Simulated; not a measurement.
# How the lattice of CdS takes up heat

Hawleyite (CdS) in the cubic space group F4̄3m; a = 5.762 Å. The phonons behind the curve were computed with LDA from force constants that density-functional perturbation theory gave on 4 × 4 × 4 wavevectors (a plane-wave cutoff of 1388 eV and 8 × 8 × 8 k-points).

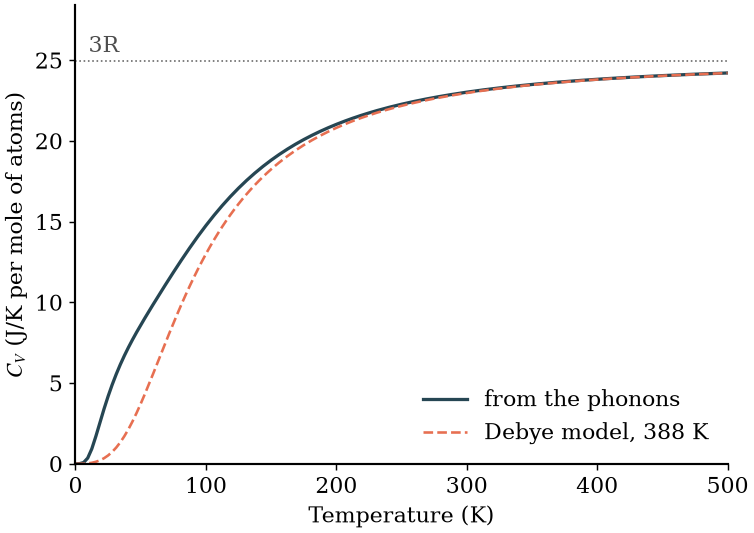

At 300 K the heat capacity is 23.0 J/K per mole of atoms, 92 % of the classical 3R = 24.9. It passes half of the classical value at 80 K. The highest phonon frequency is 306 cm⁻¹, which corresponds to 440 K: far below that temperature the stiffest modes are hardly excited. The dashed line is a Debye model with 388 K, taken from the second moment of the spectrum. It departs most near 41 K, where it is 5.1 J/K lower than the sum over the computed modes. The calculation is harmonic and at constant volume, so a measured heat capacity at constant pressure lies somewhat higher at high temperature.

Measured cost: 7.4 min on 4 threads of Intel Xeon 6975P-C (Granite Rapids), shared host (DFPT phonons, LDA, CdS, 2 atoms, k-mesh 8×8×8, cutoff 1387.8 eV, q-mesh 4×4×4).
